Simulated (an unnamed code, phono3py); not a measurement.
# CaF2 (Fluorite, Fm-3m): thermal conductivity with phono3py

Aim: with force constants in hand, see how mesh, solver, isotopes and boundaries change the conductivity of CaF2 (Fluorite).

Experimental results on record:
- thermal conductivity 9.76 W/m/K near room temperature (given in “Predicting the lattice thermal conductivity of solids by solving the Boltzmann transport equation: AFLOW - AAPL an automated, accurate and efficient framework”, 2017, arXiv:1611.05481)

Main program and level: the unnamed code and phono3py 4.10.0; DFT r2SCAN, scalar-relativistic, plane waves, PAW, in the first sound run; inputs show where later runs differ.

### Step 1. The structure

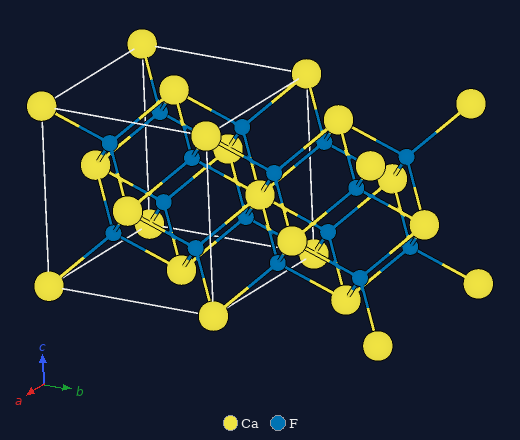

The cell as given, slightly off an axis (calcium yellow, fluorine blue). 1×2×1 cells are drawn. This picture shows the conventional cell, with its axes. Some periodic images of atoms are drawn too.

### Step 2. The earlier run that gave the force constants

Input file input.yaml:

```yaml
crystal:
  lattice:
    - [0.0, 2.7195741635, 2.7195741635]
    - [2.7195741635, 0.0, 2.7195741635]
    - [2.7195741635, 2.7195741635, 0.0]
  atoms:
    - { symbol: Ca, position: [0.0, 0.0, 0.0] }
    - { symbol: F, position: [0.25, 0.25, 0.25] }
    - { symbol: F, position: [0.75, 0.75, 0.75] }
kpoints:
  mp_grid: { grid: [6, 6, 6] }
hamiltonian:
  xc: r2scan
scf:
  occupations: { method: fixed }
output:
  eigenvalues: true
phonons:
  method: fd
  dielectric: true
  qmesh: [6, 6, 6]
  temperatures: { t_max: 1000, t_step: 50 }
  qpath:
    path:
      - [[0.0, 0.0, 0.0], [0.5, 0.0, 0.5], [0.5, 0.25, 0.75], [0.375, 0.375, 0.75], [0.0, 0.0, 0.0], [0.5, 0.5, 0.5], [0.625, 0.25, 0.625], [0.5, 0.25, 0.75], [0.5, 0.5, 0.5], [0.375, 0.375, 0.75]]
      - [[0.625, 0.25, 0.625], [0.5, 0.0, 0.5]]
    npoints: 10
  third_order: { supercell: [3, 3, 3], pair_cutoff: 4.61 }
  lattice_thermal_conductivity:
    qmesh: [19, 19, 19]
    temperatures: [100.0, 150.0, 200.0, 300.0, 400.0, 500.0, 600.0, 800.0]
    isotope_mass_variance: [{ species: Ca, variance: 0.0002976 }, { species: F, variance: 0.0 }]
    solution: relaxation_time
```

Run with:

```
> dft run input.yaml --threads 18 --pin off --max-ram 92160MiB --backend cuda --events-out ev --progress --plain --runs-dir out
```

Elapsed: 9.1 min, on 1 × NVIDIA GB200 with 18 threads of Arm Neoverse V2, shared host; peak memory 2.2 GiB; 21 min of CPU time.

Numbers from this step:

- highest frequency: 474.3 cm⁻¹
- κ at 300 K (relaxation time): 12.11 W/m/K
- dipole term: run
- third-order blocks: 2139

### Step 3. Relaxation-time solution

The base run: each mode relaxes on its own with natural isotopes, and rates are split into normal and umklapp parts.

This step: DFT r2SCAN, scalar-relativistic, plane waves, PAW; phono3py on the unnamed code's force constants (phono3py 4.10.0).

Input file phono3py.yaml:

```yaml
phono3py:
  version: "4.10.0"
  frequency_unit_conversion_factor: 15.633302
  symmetry_tolerance: 1.00000e-05

physical_unit:
  atomic_mass: "AMU"
  length: "angstrom"

space_group:
  type: "Fm-3m"
  number: 225
  Hall_symbol: "-F 4 2 3"

primitive_matrix:
- [  1.000000000000000,  0.000000000000000,  0.000000000000000 ]
- [  0.000000000000000,  1.000000000000000,  0.000000000000000 ]
- [  0.000000000000000,  0.000000000000000,  1.000000000000000 ]

supercell_matrix:
- [   3,   0,   0 ]
- [   0,   3,   0 ]
- [   0,   0,   3 ]

# [primitive_cell block left out]
unit_cell:
  lattice:
  - [     0.000000000000000,     2.719574163500000,     2.719574163500000 ] # a
  - [     2.719574163500000,     0.000000000000000,     2.719574163500000 ] # b
  - [     2.719574163500000,     2.719574163500000,     0.000000000000000 ] # c
  points:
  - symbol: Ca # 1
    coordinates: [  0.000000000000000,  0.000000000000000,  0.000000000000000 ]
    mass: 40.078000
    reduced_to: 1
  - symbol: F # 2
    coordinates: [  0.250000000000000,  0.250000000000000,  0.250000000000000 ]
    mass: 18.998403
    reduced_to: 2
  - symbol: F # 3
    coordinates: [  0.750000000000000,  0.750000000000000,  0.750000000000000 ]
    mass: 18.998403
    reduced_to: 3

# [supercell block left out]
phonon_supercell_matrix:
- [   6,   0,   0 ]
- [   0,   6,   0 ]
- [   0,   0,   6 ]

# [phonon_primitive_cell block left out]
# [phonon_supercell block left out]
nac:
  born_effective_charge:
  - # 1 (Ca)
    - [  2.345434531981800,  0.000000000000000,  0.000000000000000 ]
    - [  0.000000000000000,  2.345434531981800,  0.000000000000000 ]
    - [  0.000000000000000,  0.000000000000000,  2.345434531981800 ]
  - # 2 (F)
    - [ -1.172717265990900,  0.000000000000000,  0.000000000000000 ]
    - [  0.000000000000000, -1.172717265990900,  0.000000000000000 ]
    - [  0.000000000000000,  0.000000000000000, -1.172717265990900 ]
  - # 3 (F)
    - [ -1.172717265990900,  0.000000000000000,  0.000000000000000 ]
    - [  0.000000000000000, -1.172717265990900,  0.000000000000000 ]
    - [  0.000000000000000,  0.000000000000000, -1.172717265990900 ]
  dielectric_constant:
    - [  2.191623522200956,  0.000000000000000,  0.000000000000000 ]
    - [  0.000000000000000,  2.191623522200956,  0.000000000000000 ]
    - [  0.000000000000000,  0.000000000000000,  2.191623522200956 ]
  unit_conversion_factor: 14.399645
```

Run with:

```
> phono3py phono3py.yaml --mesh 19 19 19 --br --isotope --nu --ts 100 150 200 300 400 500 600 800
```

Log:

```text
Rust backend (phonors) using rayon (8 threads).
Running in phono3py.load mode.
Spglib version 2.8.0
----------------------------- General settings -----------------------------
Run mode: conductivity-RTA
HDF5 data compression filter: gzip
Crystal structure was read from "phono3py.yaml".
Supercell (dim): [3 3 3]
Phonon supercell (dim-fc2): [6 6 6]
Primitive matrix:
  [1. 0. 0.]
  [0. 1. 0.]
  [0. 0. 1.]
Spacegroup: Fm-3m (225)
Use -v option to watch primitive cell, unit cell, and supercell structures.
NAC parameters were read from "phono3py.yaml".
fc3 was read from "fc3.hdf5".
fc2 was read from "fc2.hdf5".
----------------------------- Force constants ------------------------------
Max drift of fc3: -0.00050000 (yxz) -0.00050000 (yxz) -0.00050000 (yzx)
Max drift of fc2: 0.00250000 (xx) 0.00250000 (xx)
--------------------------- Calculation settings ---------------------------
Non-analytical term correction (NAC): True
NAC unit conversion factor:  14.39964
BZ integration: Tetrahedron-method
Temperature:  100.0  150.0  200.0  300.0  400.0 ... 800.0
Cutoff frequency: 0.01
Mesh sampling: [ 19 19 19 ]
Generating grid system ... [ 19 19 19 ]
fc3-r2q-transformation over three atoms: True
========================== Warning ==========================
 Phonon frequency of band index 1 at Gamma is calculated to be 0.101635.
 But this frequency is forced to be zero.
=============================================================
========================== Warning ==========================
 Phonon frequency of band index 2 at Gamma is calculated to be 0.101635.
 But this frequency is forced to be zero.
=============================================================
========================== Warning ==========================
 Phonon frequency of band index 3 at Gamma is calculated to be 0.101635.
 But this frequency is forced to be zero.
=============================================================
--------------------------- Phonon calculations ----------------------------
Use NAC by Gonze et al. (no real space sum in current implementation)
  PRB 50, 13035(R) (1994), PRB 55, 10355 (1997)
  G-cutoff distance: 1.21, Number of G-points: 307, Lambda: 0.19
Running harmonic phonon calculations...
-------------------- Lattice thermal conductivity (RTA) --------------------
Running heat capacity calculations...
Running velocity calculations...
Running isotope scattering calculations with tetrahedron method...
======================= Grid point 0 (1/220) =======================
q-point: ( 0.00  0.00  0.00)
Boundary mean free path (millimeter): 1000.000
Mass variance parameters: 2.98e-04 0.00e+00 0.00e+00
Number of triplets: 220
Frequency     group velocity (x, y, z)     |gv|
   0.102   (   0.000    0.000    0.000)    0.000
   0.102   (   0.000    0.000    0.000)    0.000
   0.102   (   0.000    0.000    0.000)    0.000
   7.857   (   0.000    0.000    0.000)    0.000
   7.857   (   0.000    0.000    0.000)    0.000
   7.857   (   0.000    0.000    0.000)    0.000
   9.830   (   0.000    0.000    0.000)    0.000
   9.830   (   0.000    0.000    0.000)    0.000
   9.830   (   0.000    0.000    0.000)    0.000
======================= Grid point 1 (2/220) =======================
q-point: ( 0.05  0.00  0.00)
Boundary mean free path (millimeter): 1000.000
Mass variance parameters: 2.98e-04 0.00e+00 0.00e+00
Number of triplets: 670
Frequency     group velocity (x, y, z)     |gv|
   0.683   ( -22.831   22.831   22.831)   39.545
   0.683   ( -22.831   22.831   22.831)   39.545
   1.093   ( -37.236   37.236   37.236)   64.495
   7.861   (  -0.289    0.289    0.289)    0.501
   7.861   (  -0.289    0.289    0.289)    0.501
   9.812   (   1.256   -1.256   -1.256)    2.175
   9.812   (   1.256   -1.256   -1.256)    2.175
[...]
[217 grid points left out]
======================= Grid point 1647 (220/220) =======================
q-point: (-0.26  0.47  0.21)
Boundary mean free path (millimeter): 1000.000
Mass variance parameters: 2.98e-04 0.00e+00 0.00e+00
Number of triplets: 1810
Frequency     group velocity (x, y, z)     |gv|
[...]
5.124   (  -9.030   -6.336    0.000)   11.031
   5.982   (   9.041    0.700   -0.000)    9.068
   7.686   (  -6.471   29.581   -0.000)   30.280
   7.886   (   1.049  -11.090    0.000)   11.139
   8.250   (   1.520   16.944   -0.000)   17.012
   8.543   (  -1.847  -33.307    0.000)   33.358
  10.629   (   2.117    2.595   -0.000)    3.349
  11.375   (   0.559   -2.038    0.000)    2.113
=================== End of collection of collisions ===================
----------- Thermal conductivity (W/m-k) with tetrahedron method -----------
#  T(K)        xx         yy         zz         yz         xz         xy
  100.0      43.562     43.562     43.562     -0.000     -0.000      0.000
  150.0      24.616     24.616     24.616     -0.000     -0.000      0.000
  200.0      17.672     17.672     17.672     -0.000     -0.000      0.000
  300.0      11.516     11.516     11.516     -0.000     -0.000      0.000
  400.0       8.590      8.590      8.590     -0.000     -0.000      0.000
  500.0       6.859      6.859      6.859     -0.000     -0.000      0.000
  600.0       5.712      5.712      5.712     -0.000     -0.000      0.000
  800.0       4.282      4.282      4.282     -0.000     -0.000      0.000

Thermal conductivity related properties were written into
"kappa-m191919.hdf5".
Summary of calculation was written in "phono3py.yaml".
```

Elapsed: 84 s, on 8 threads of Arm Neoverse V1, shared host; peak memory 0.17 GiB; 10 min of CPU time.

Numbers from this step:

| Quantity | Value |
| --- | --- |
| κ at 300 K | 11.52 W/m/K |
| κ xx, yy, zz at 300 K | 11.52, 11.52, 11.52 W/m/K |
| normal share of three-phonon scattering at 300 K | 0.498 |

W/m/K. Kappa, by row:

| T (K) | xx | yy | zz | yz | xz | xy |
| --- | --- | --- | --- | --- | --- | --- |
| 100 | 43.56 | 43.56 | 43.56 | 0 | 0 | 0 |
| 150 | 24.62 | 24.62 | 24.62 | 0 | 0 | 0 |
| 200 | 17.67 | 17.67 | 17.67 | 0 | 0 | 0 |
| 300 | 11.52 | 11.52 | 11.52 | 0 | 0 | 0 |
| 400 | 8.59 | 8.59 | 8.59 | 0 | 0 | 0 |
| 500 | 6.859 | 6.859 | 6.859 | 0 | 0 | 0 |
| 600 | 5.712 | 5.712 | 5.712 | 0 | 0 | 0 |
| 800 | 4.282 | 4.282 | 4.282 | 0 | 0 | 0 |

Lattice thermal conductivity, xx against temperature:

| temperature (K) | lattice thermal conductivity, xx (W/m/K) |
| --- | --- |
| 100 | 43.6 |
| 150 | 24.6 |
| 200 | 17.7 |
| 300 | 11.5 |
| 400 | 8.59 |
| 500 | 6.86 |
| 600 | 5.71 |
| 800 | 4.28 |

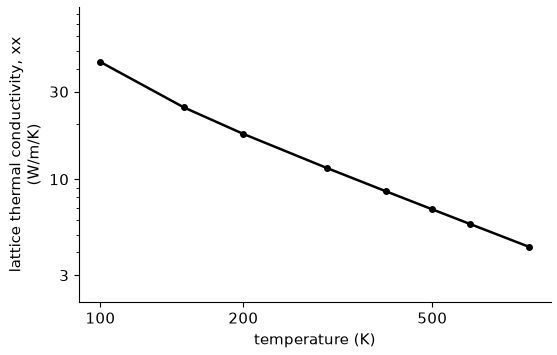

Lattice thermal conductivity, xx, plotted against temperature.

Mean scattering rate at 300 K against frequency:

| frequency (THz) | normal (1/ps) | umklapp (1/ps) |
| --- | --- | --- |
| 0.30 | 1.8e-8 | 0 |
| 0.89 | 0.0384 | 0.0062 |
| 1.48 | 0.0849 | 0.0253 |
| 2.08 | 0.139 | 0.0686 |
| 2.67 | 0.21 | 0.126 |
| 3.26 | 0.252 | 0.197 |
| 3.85 | 0.261 | 0.238 |
| 4.45 | 0.338 | 0.436 |
| 5.04 | 0.345 | 0.533 |
| 5.63 | 0.275 | 0.456 |
| 6.23 | 0.324 | 0.413 |
| 6.82 | 0.363 | 0.35 |
| 7.41 | 0.363 | 0.291 |
| 8.01 | 0.362 | 0.262 |
| 8.60 | 0.407 | 0.378 |
| 9.19 | 0.458 | 0.53 |
| 9.78 | 0.514 | 0.564 |
| 10.38 | 0.402 | 0.87 |
| 10.97 | 0.899 | 1.39 |
| 11.56 | 1.02 | 1.79 |
| 12.16 | 1.78 | 2.56 |
| 12.75 | 3.15 | 2.67 |
| 13.34 | 3.18 | 2.22 |
| 13.94 | 3.69 | 1.29 |

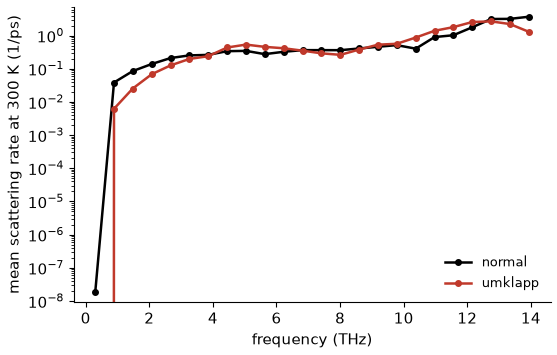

Mean scattering rate at 300 K, plotted against frequency.

The base value at 300 K is 11.5 W/(m K).

The lattice thermal conductivity, xx is 11.5 W/m/K at 300 K, going as T^-1.0 above 200 K.

### Step 4. Two programs, one set of constants

This step: DFT r2SCAN, scalar-relativistic, plane waves, PAW (unnamed code).

The unnamed code's figure includes its coherence part. Comparison, by row:

| T (K) | unnamed-code RTA (W/m/K) | phono3py RTA (W/m/K) | difference (%) |
| --- | --- | --- | --- |
| 100 | 44.31 | 43.56 | -1.69 |
| 150 | 25.22 | 24.62 | -2.38 |
| 200 | 18.26 | 17.67 | -3.23 |
| 300 | 12.11 | 11.52 | -4.87 |
| 400 | 9.188 | 8.59 | -6.51 |
| 500 | 7.461 | 6.859 | -8.07 |
| 600 | 6.318 | 5.712 | -9.59 |
| 800 | 4.896 | 4.282 | -12.54 |

### Step 5. Without isotopes, third order supercell 3×3×3, supercell 6×6×6

Leaving out the isotope term shows how much the natural mass disorder scatters.

This step: DFT r2SCAN, scalar-relativistic, plane waves, PAW; phono3py on the unnamed code's force constants (phono3py 4.10.0).

phono3py.yaml is that of step 3.

Run with:

```
> phono3py phono3py.yaml --mesh 19 19 19 --br --ts 100 150 200 300 400 500 600 800
```

Log:

```text
[banner, memory and clock lines left out]
Rust backend (phonors) using rayon (8 threads).
Running in phono3py.load mode.
Spglib version 2.8.0
----------------------------- General settings -----------------------------
Run mode: conductivity-RTA
HDF5 data compression filter: gzip
Crystal structure was read from "phono3py.yaml".
Supercell (dim): [3 3 3]
Phonon supercell (dim-fc2): [6 6 6]
Primitive matrix:
  [1. 0. 0.]
  [0. 1. 0.]
  [0. 0. 1.]
Spacegroup: Fm-3m (225)
Use -v option to watch primitive cell, unit cell, and supercell structures.
NAC parameters were read from "phono3py.yaml".
fc3 was read from "fc3.hdf5".
fc2 was read from "fc2.hdf5".
----------------------------- Force constants ------------------------------
Max drift of fc3: -0.00050000 (yxz) -0.00050000 (yxz) -0.00050000 (yzx)
Max drift of fc2: 0.00250000 (xx) 0.00250000 (xx)
--------------------------- Calculation settings ---------------------------
Non-analytical term correction (NAC): True
NAC unit conversion factor:  14.39964
BZ integration: Tetrahedron-method
Temperature:  100.0  150.0  200.0  300.0  400.0 ... 800.0
Cutoff frequency: 0.01
Mesh sampling: [ 19 19 19 ]
Generating grid system ... [ 19 19 19 ]
fc3-r2q-transformation over three atoms: True
========================== Warning ==========================
 Phonon frequency of band index 1 at Gamma is calculated to be 0.101635.
 But this frequency is forced to be zero.
========================== Warning ==========================
 Phonon frequency of band index 2 at Gamma is calculated to be 0.101635.
 But this frequency is forced to be zero.
========================== Warning ==========================
 Phonon frequency of band index 3 at Gamma is calculated to be 0.101635.
 But this frequency is forced to be zero.
--------------------------- Phonon calculations ----------------------------
  PRB 50, 13035(R) (1994), PRB 55, 10355 (1997)
  G-cutoff distance: 1.21, Number of G-points: 307, Lambda: 0.19
Running harmonic phonon calculations...
-------------------- Lattice thermal conductivity (RTA) --------------------
Running heat capacity calculations...
Running velocity calculations...
======================= Grid point 0 (1/220) =======================
q-point: ( 0.00  0.00  0.00)
Boundary mean free path (millimeter): 1000.000
Number of triplets: 220
Frequency     group velocity (x, y, z)     |gv|
   0.102   (   0.000    0.000    0.000)    0.000
   0.102   (   0.000    0.000    0.000)    0.000
   0.102   (   0.000    0.000    0.000)    0.000
   7.857   (   0.000    0.000    0.000)    0.000
   7.857   (   0.000    0.000    0.000)    0.000
   7.857   (   0.000    0.000    0.000)    0.000
   9.830   (   0.000    0.000    0.000)    0.000
   9.830   (   0.000    0.000    0.000)    0.000
   9.830   (   0.000    0.000    0.000)    0.000
======================= Grid point 1 (2/220) =======================
q-point: ( 0.05  0.00  0.00)
Boundary mean free path (millimeter): 1000.000
Number of triplets: 670
Frequency     group velocity (x, y, z)     |gv|
   0.683   ( -22.831   22.831   22.831)   39.545
   0.683   ( -22.831   22.831   22.831)   39.545
   1.093   ( -37.236   37.236   37.236)   64.495
   7.861   (  -0.289    0.289    0.289)    0.501
   7.861   (  -0.289    0.289    0.289)    0.501
   9.812   (   1.256   -1.256   -1.256)    2.175
   9.812   (   1.256   -1.256   -1.256)    2.175
[...]
[217 grid points left out]
======================= Grid point 1647 (220/220) =======================
q-point: (-0.26  0.47  0.21)
Boundary mean free path (millimeter): 1000.000
Number of triplets: 1810
Frequency     group velocity (x, y, z)     |gv|
[...]
5.124   (  -9.030   -6.336    0.000)   11.031
   5.982   (   9.041    0.700   -0.000)    9.068
   7.686   (  -6.471   29.581   -0.000)   30.280
   7.886   (   1.049  -11.090    0.000)   11.139
   8.250   (   1.520   16.944   -0.000)   17.012
   8.543   (  -1.847  -33.307    0.000)   33.358
  10.629   (   2.117    2.595   -0.000)    3.349
  11.375   (   0.559   -2.038    0.000)    2.113
=================== End of collection of collisions ===================
----------- Thermal conductivity (W/m-k) with tetrahedron method -----------
#  T(K)        xx         yy         zz         yz         xz         xy
  100.0      44.896     44.896     44.896     -0.000     -0.000      0.000
  150.0      25.066     25.066     25.066     -0.000     -0.000      0.000
  200.0      17.905     17.905     17.905     -0.000     -0.000      0.000
  300.0      11.615     11.615     11.615     -0.000     -0.000      0.000
  400.0       8.645      8.645      8.645     -0.000     -0.000      0.000
  500.0       6.894      6.894      6.894     -0.000     -0.000      0.000
  600.0       5.736      5.736      5.736     -0.000     -0.000      0.000
  800.0       4.296      4.296      4.296     -0.000     -0.000      0.000

Thermal conductivity related properties were written into
"kappa-m191919.hdf5".
Summary of calculation was written in "phono3py.yaml".
```

The job ended after 79 s (8 threads; peak memory 0.17 GiB).

Numbers from this step:

| Quantity | Value |
| --- | --- |
| κ at 300 K | 11.61 W/m/K |
| κ xx, yy, zz at 300 K | 11.61, 11.61, 11.61 W/m/K |

W/m/K. Kappa, by row:

| T (K) | xx | yy | zz | yz | xz | xy |
| --- | --- | --- | --- | --- | --- | --- |
| 100 | 44.9 | 44.9 | 44.9 | 0 | 0 | 0 |
| 150 | 25.07 | 25.07 | 25.07 | 0 | 0 | 0 |
| 200 | 17.9 | 17.9 | 17.9 | 0 | 0 | 0 |
| 300 | 11.61 | 11.61 | 11.61 | 0 | 0 | 0 |
| 400 | 8.645 | 8.645 | 8.645 | 0 | 0 | 0 |
| 500 | 6.894 | 6.894 | 6.894 | 0 | 0 | 0 |
| 600 | 5.736 | 5.736 | 5.736 | 0 | 0 | 0 |
| 800 | 4.296 | 4.296 | 4.296 | 0 | 0 | 0 |

κ at 300 K goes from 11.5 in the base run to 11.6 W/(m K).

(Continued in part 2 of 6.)

[Logs are printed without paths, hosts, clocks, repeated set-up lines and the standing remarks that a program may print on its own settings, such as how far it seeks lower states.]

[Hosts, paths, dates, database ids (printed as entryN), source tags and the programs' standing remarks are cut or masked in the printed files.]

[A step with changed settings may run another functional than the one named; its input shows which.]
